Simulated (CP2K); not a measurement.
**C7H14O (cis-4-Methylcyclohexanol): a chain of runs**

We compute a geometry optimisation (PM6), then molecular dynamics (PM6) of C7H14O (cis-4-Methylcyclohexanol). 

Program for the calculation: CP2K 2026.2.

**The experiment to reproduce.**

CRC Handbook of Chemistry and Physics quotes, for the gas at 298.15 K: heat of formation -83.1 kcal/mol.

How close the calculation comes is told at the end.

**1. The structure to begin with**

C7H14O: 22 atoms, total charge 0, spin state singlet. As SMILES, `C[C@H]1CC[C@@H](O)CC1`. The shape is that of a GFN2-xTB optimisation. The run starts from this shape.

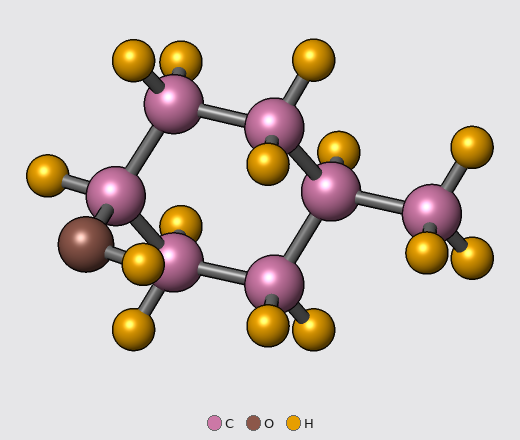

The structure, seen from a chosen angle (carbon pink, oxygen brown, hydrogen amber).

**2. A geometry optimisation at PM6 (run 1)**

The input, gas.inp:

```
&GLOBAL
   PROJECT gas
   RUN_TYPE GEO_OPT
   PRINT_LEVEL LOW
&END GLOBAL

&MOTION
   &GEO_OPT
      OPTIMIZER LBFGS
      MAX_ITER 100
      MAX_FORCE 4.5E-04
      RMS_FORCE 3.0E-04
   &END GEO_OPT
   &PRINT
      &TRAJECTORY
         &EACH
            GEO_OPT 1
         &END EACH
      &END TRAJECTORY
      &FORCES ON
         &EACH
            GEO_OPT 1
         &END EACH
      &END FORCES
      &RESTART OFF
      &END RESTART
      &RESTART_HISTORY OFF
      &END RESTART_HISTORY
   &END PRINT
&END MOTION

&FORCE_EVAL
   METHOD QUICKSTEP
   &DFT
      CHARGE 0
      MULTIPLICITY 1
      &QS
         METHOD PM6
         EPS_DEFAULT 1.0E-10
         &SE
            &COULOMB
               CUTOFF [angstrom] 50
               RC_RANGE [angstrom] 0
            &END COULOMB
            &EXCHANGE
               CUTOFF [angstrom] 50
               RC_RANGE [angstrom] 0
            &END EXCHANGE
         &END SE
      &END QS
      &POISSON
         PERIODIC NONE
         POISSON_SOLVER ANALYTIC
      &END POISSON
      &SCF
         SCF_GUESS ATOMIC
         EPS_SCF 1.0E-07
         MAX_SCF 100
         ADDED_MOS 2
         &DIAGONALIZATION
            ALGORITHM STANDARD
         &END DIAGONALIZATION
         &MIXING
            METHOD DIRECT_P_MIXING
            ALPHA 0.4
         &END MIXING
      &END SCF
      &PRINT
         &MOMENTS
            PERIODIC F
            REFERENCE COM
            MAX_MOMENT 1
         &END MOMENTS
         &MULLIKEN OFF
         &END MULLIKEN
         &HIRSHFELD OFF
         &END HIRSHFELD
      &END PRINT
   &END DFT
   &SUBSYS
      &CELL
         ABC [angstrom] 17.7 15.6 16.8
         PERIODIC NONE
      &END CELL
      &COORD
         C      2.234890     0.090510     1.121030
         C      0.875540    -0.365840     0.598450
         C     -0.248710     0.505040     1.160940
         C     -1.611770     0.041200     0.651280
         C     -1.677340     0.033940    -0.882040
         O     -1.709810     1.337640    -1.417860
         C     -0.521380    -0.797100    -1.455330
         C      0.833620    -0.327140    -0.929510
         H      3.026960    -0.542770     0.728070
         H      2.436590     1.116700     0.819850
         H      2.263140     0.041200     2.207200
         H      0.705480    -1.399240     0.921850
         H     -0.077700     1.547480     0.877430
         H     -0.238710     0.462290     2.252150
         H     -2.395960     0.696960     1.034590
         H     -1.809240    -0.970310     1.010760
         H     -2.629090    -0.408650    -1.198500
         H     -0.892480     1.782280    -1.166470
         H     -0.675780    -1.841590    -1.178620
         H     -0.543150    -0.727310    -2.544470
         H      1.619440    -0.966590    -1.337370
         H      1.035460     0.691320    -1.273420
      &END COORD
      &TOPOLOGY
         &CENTER_COORDINATES
         &END CENTER_COORDINATES
      &END TOPOLOGY
   &END SUBSYS
&END FORCE_EVAL
```

The run is started by

```sh
$ OMP_NUM_THREADS=1 cp2k.psmp gas.inp > gas.out
```

The log of the run:

```text
CP2K| version string:                                       CP2K version 2026.2
 CP2K| Input file name                                                   gas.inp

 GLOBAL| Basis set file name                                           BASIS_SET
 GLOBAL| Potential file name                                           POTENTIAL
 GLOBAL| Coordinate file name                                      __STD_INPUT__
 GLOBAL| Method name                                                        CP2K
 GLOBAL| Project name                                                        gas
 GLOBAL| Run type                                                        GEO_OPT
 GLOBAL| FFT library                                                       FFTW3
 GLOBAL| Diagonalization library                                       ScaLAPACK
 GLOBAL| Global print level                                                  LOW
 GLOBAL| Total number of message passing processes                             1
 GLOBAL| Number of threads for this process                                    1
 GLOBAL| CPU model name                                 Intel(R) Xeon(R) 6975P-C

 GENERATE|  Preliminary Number of Bonds generated:                             0
 GENERATE|  Achieved consistency in connectivity generation.

                                   2008 - 2015

[... 157 lines left out ...]
 SE_DIPOLE| Dipole type                                             non-periodic
[... 205 lines left out ...]
  *** SCF run converged in    15 steps ***
[... 177 lines left out ...]
 SE_DIPOLE| Moment [Debye]         -1.55810079       1.08613255      -1.24543703
[... 178 lines left out ...]
 OPT| Convergence limit for RMS step size                           0.0015000000
[... 162 lines left out ...]
 OPT| RMS gradient is converged                                               NO
[... 205 lines left out ...]
 SE_DIPOLE| Dipole type                                             non-periodic
[... 175 lines left out ...]
 OPT| Convergence limit for maximum step size                       0.0030000000
[... 158 lines left out ...]
 OPT| Maximum gradient is converged                                          YES
[... 199 lines left out ...]
  Total energy [eV]:                                        -1340.52703167058166
[... 161 lines left out ...]
 SE_DIPOLE| Derivative [a.u.]       0.00000000       0.00000000       0.00000000
[... 167 lines left out ...]
 SE_DIPOLE| Derivative [a.u.]       0.00000000       0.00000000       0.00000000
[... 29 lines left out ...]
 -------------------------------------------------------------------------------
```

Run time: 1.8 s. Hardware: 1 thread of Intel Xeon 6975P-C (Granite Rapids), shared host; peak memory 0.19 GiB.

The path in brief:

| step | energy from the first frame kept (eV) | largest force (eV/Å) |
| --- | --- | --- |
| 1 | 0.0000 | 0.6074 |
| 2 | -0.0237 | 0.2373 |
| 3 | -0.0343 | 0.1502 |
| 4 | -0.0399 | 0.1362 |
| 5 | -0.0443 | 0.2173 |
| 6 | -0.0464 | 0.0810 |
| 7 | -0.0469 | 0.0398 |
| 8 | -0.0474 | 0.0375 |
| 9 | -0.0481 | 0.0564 |
| 10 | -0.0489 | 0.0826 |
| 11 | -0.0495 | 0.0531 |
| 12 | -0.0500 | 0.0325 |
| 13 | -0.0503 | 0.0427 |
| 14 | -0.0506 | 0.0370 |
| 15 | -0.0509 | 0.0396 |
| 16 | -0.0511 | 0.0298 |
| 17 | -0.0513 | 0.0433 |
| 18 | -0.0515 | 0.0359 |
| 19 | -0.0516 | 0.0260 |
| 20 | -0.0518 | 0.0350 |
| 21 | -0.0519 | 0.0377 |
| 22 | -0.0519 | 0.0145 |
| 23 | -0.0519 | 0.0145 |

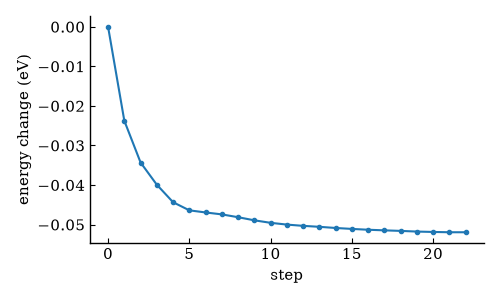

Energy along the run.

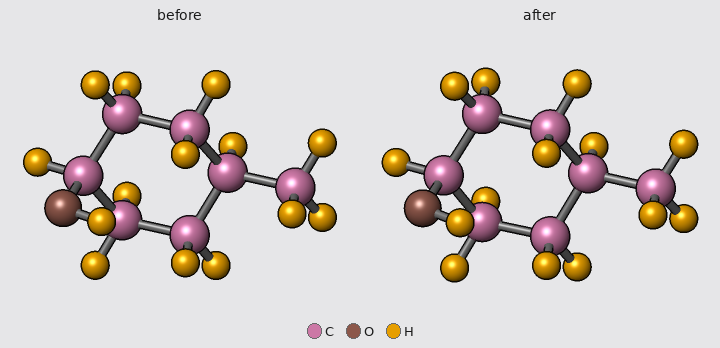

Before and after, at one scale.

After the run. Some bond lengths: C1–C2 1.532 Å, C2–C3 1.542 Å, C3–C4 1.532 Å, C4–C5 1.537 Å, C5–O6 1.437 Å, C5–C7 1.537 Å, C2–C8 1.542 Å, C7–C8 1.532 Å, C1–H9 1.095 Å, C1–H10 1.096 Å, C1–H11 1.095 Å, C2–H12 1.118 Å, C3–H13 1.106 Å, C3–H14 1.106 Å, C4–H15 1.108 Å, C4–H16 1.106 Å. Some angles: C1–C2–C3 110.5°, C1–C2–C8 110.5°, C3–C2–C8 110.3°, C2–C3–C4 111.4°, C3–C4–C5 112.5°, C4–C5–O6 110.2°, C4–C5–C7 112.8°, O6–C5–C7 110.2°, C5–C7–C8 112.5°, C2–C8–C7 111.4°.

**3. A short trajectory at PM6 (NVE dynamics) (run 2)**

The input, run.py:

```python
import numpy as np
from ase import Atoms
from ase.calculators.cp2k import CP2K
from ase import units
from ase.md.verlet import VelocityVerlet
from ase.md.velocitydistribution import MaxwellBoltzmannDistribution, Stationary, ZeroRotation

atoms = Atoms(['C', 'C', 'C', 'C', 'C', 'O', 'C', 'C', 'H', 'H', 'H', 'H', 'H', 'H', 'H', 'H', 'H', 'H', 'H', 'H', 'H', 'H'],
              positions=[(10.891086, 7.926729, 9.667044),
                         (9.528479, 7.454873, 9.149424),
                         (8.398036, 8.329526, 9.727938),
                         (7.026256, 7.882347, 9.213375),
                         (6.966246, 7.818328, 7.678638),
                         (6.922053, 9.144558, 7.128383),
                         (8.136270, 7.029548, 7.068739),
                         (9.495285, 7.486293, 7.608088),
                         (11.703466, 7.301103, 9.282300),
                         (11.104532, 8.959265, 9.368693),
                         (10.939324, 7.886121, 10.760403),
                         (9.365139, 6.401018, 9.484043),
                         (8.571163, 9.391649, 9.470535),
                         (8.413771, 8.283777, 10.832955),
                         (6.245663, 8.581174, 9.573960),
                         (6.769640, 6.890750, 9.631694),
                         (5.988154, 7.405621, 7.336537),
                         (7.735672, 9.637232, 7.353278),
                         (7.993362, 5.950457, 7.266918),
                         (8.112487, 7.147142, 5.967215),
                         (10.293905, 6.838645, 7.200478),
                         (9.723441, 8.506272, 7.244892)])
atoms.set_cell([17.7, 15.7, 16.9])
atoms.center()
cp2k_input = """
&FORCE_EVAL
   METHOD QS
   &DFT
      &QS
         METHOD PM6
         EPS_DEFAULT 1.0E-10
         &SE
            &COULOMB
               CUTOFF [angstrom] 50
               RC_RANGE [angstrom] 0
            &END COULOMB
            &EXCHANGE
               CUTOFF [angstrom] 50
               RC_RANGE [angstrom] 0
            &END EXCHANGE
         &END SE
      &END QS
      &POISSON
         PERIODIC NONE
         POISSON_SOLVER ANALYTIC
      &END POISSON
      &SCF
         SCF_GUESS ATOMIC
         EPS_SCF 1.0E-07
         MAX_SCF 100
         ADDED_MOS 2
         &DIAGONALIZATION
            ALGORITHM STANDARD
         &END DIAGONALIZATION
         &MIXING
            METHOD DIRECT_P_MIXING
            ALPHA 0.4
         &END MIXING
      &END SCF
      &PRINT
         &MOMENTS
            PERIODIC F
            REFERENCE COM
            MAX_MOMENT 1
         &END MOMENTS
         &MULLIKEN OFF
         &END MULLIKEN
         &HIRSHFELD OFF
         &END HIRSHFELD
      &END PRINT
   &END DFT
   &SUBSYS
   &END SUBSYS
&END FORCE_EVAL
"""
cp2k = CP2K(command="cp2k.psmp -s", label="qs", inp=cp2k_input, basis_set=None, basis_set_file=None, potential_file=None, pseudo_potential=None, xc=None, cutoff=None, max_scf=None, charge=None, uks=False,
            force_eval_method=None, print_level="LOW", poisson_solver=None, stress_tensor=False)
atoms.calc = cp2k
MaxwellBoltzmannDistribution(atoms, temperature_K=300, rng=np.random.default_rng(5162))
Stationary(atoms)
ZeroRotation(atoms)
dyn = VelocityVerlet(atoms, timestep=1 * units.fs, trajectory="md.traj")
def report():
    print(f"{dyn.nsteps:4d} {atoms.get_potential_energy():16.6f} {atoms.get_kinetic_energy():10.6f} {atoms.get_temperature():8.1f}")
dyn.attach(report)
print("step   Epot/eV   Ekin/eV   T/K")
dyn.run(30)
```

The run is started by

```sh
$ OMP_NUM_THREADS=1 python run.py
```

The log of the run:

```text
run.py:87: DeprecationWarning: Use thermalize_momenta
  MaxwellBoltzmannDistribution(atoms, temperature_K=300, rng=np.random.default_rng(5162))
step   Epot/eV   Ekin/eV   T/K
   0     -1340.527376   0.713186    250.8
   1     -1340.463404   0.652319    229.4
   2     -1340.317524   0.512876    180.4
   3     -1340.186321   0.385717    135.6
   4     -1340.131248   0.329257    115.8
   5     -1340.132700   0.326168    114.7
   6     -1340.123276   0.314001    110.4
   7     -1340.062184   0.254932     89.6
   8     -1339.980154   0.178020     62.6
   9     -1339.953830   0.154880     54.5
  10     -1340.030187   0.228838     80.5
  11     -1340.172644   0.365019    128.4
  12     -1340.286782   0.474578    166.9
  13     -1340.303272   0.492064    173.0
  14     -1340.235945   0.429833    151.2
  15     -1340.160364   0.358379    126.0
  16     -1340.138603   0.336219    118.2
  17     -1340.165541   0.359287    126.3
  18     -1340.183674   0.374201    131.6
  19     -1340.144968   0.336238    118.2
  20     -1340.061099   0.256717     90.3
  21     -1339.997494   0.197059     69.3
  22     -1340.012885   0.211966     74.5
  23     -1340.099855   0.294296    103.5
  24     -1340.189202   0.379276    133.4
  25     -1340.215452   0.405359    142.5
  26     -1340.175584   0.369188    129.8
  27     -1340.124652   0.321955    113.2
  28     -1340.118430   0.316030    111.1
  29     -1340.162065   0.356681    125.4
  30     -1340.211143   0.402581    141.6
```

qs.out, shortened:

```text
CP2K| version string:                                       CP2K version 2026.2
[...]
 GLOBAL| Method name                                                        CP2K
[...]
 GLOBAL| Run type                                                   ENERGY_FORCE
[...]
  *** SCF run converged in    21 steps ***
[...]
  *** SCF run converged in    14 steps ***
  Core-core repulsion energy [eV]:                           5643.42922849713068
  Core Hamiltonian energy [eV]:                             -2154.10651484197524
  Two-electron integral energy [eV]:                        -9658.60573542521706
  Electronic energy [eV]:                                   -6983.40938255458423
  Total energy [eV]:                                        -1339.98015405745286
  Atomic reference energy [eV]:                              1337.08284010514740
  Heat of formation [kcal/mol]:                               -66.81365227479853
[...]
 SE_DIPOLE| Moment [Debye]         -1.86207616       1.15779546      -1.12872046
 SE_DIPOLE| Derivative [a.u.]       0.00000000       0.00000000       0.00000000
 ENERGY| Total FORCE_EVAL ( QS ) energy [hartree]            -49.243366714501121
[...]
 Number of electrons:                                                         48
[...]
```

Run time: 2.6 s. Hardware: 1 thread of Intel Xeon 6975P-C (Granite Rapids), shared host; peak memory 0.18 GiB.

The path in brief:

| step | potential energy change (eV) | largest force (eV/Å) | temperature (K) |
| --- | --- | --- | --- |
| 0 | 0.0000 | 0.0145 | 251 |
| 2 | 0.2099 | 1.2879 | 180 |
| 4 | 0.3961 | 1.6017 | 116 |
| 6 | 0.4041 | 1.5799 | 110 |
| 8 | 0.5472 | 2.5037 | 63 |
| 10 | 0.4972 | 2.4743 | 80 |
| 12 | 0.2406 | 1.2374 | 167 |
| 14 | 0.2914 | 1.2298 | 151 |
| 16 | 0.3888 | 1.7714 | 118 |
| 18 | 0.3437 | 1.4595 | 132 |
| 20 | 0.4663 | 1.9883 | 90 |
| 22 | 0.5145 | 2.2469 | 75 |
| 24 | 0.3382 | 1.3104 | 133 |
| 26 | 0.3518 | 2.3640 | 130 |
| 28 | 0.4089 | 2.4722 | 111 |
| 30 | 0.3162 | 1.9988 | 142 |

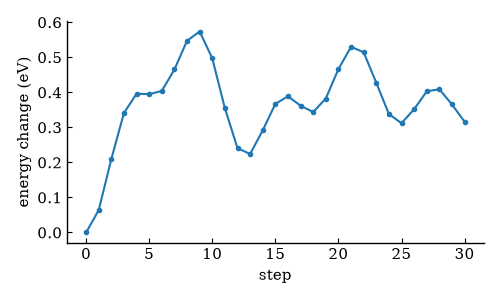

Energy along the run.

**4. Outcome**

| quantity | value |
| --- | --- |
| run 1, PM6: total energy at the end | -49.26348 Eh |
| run 1, PM6: dipole moment | 2.27 D |
| run 1, PM6: heat of formation | -79.4 kcal/mol |
| run 2, PM6: potential energy of the last frame | -49.25186 Eh |

**Reading.** The optimisation (run 1, PM6) took 22 steps. At PM6: The measured heat of formation at 298 K is -83.1 kcal/mol (CRC Handbook of Chemistry and Physics); the method is off by +3.6 kcal/mol.
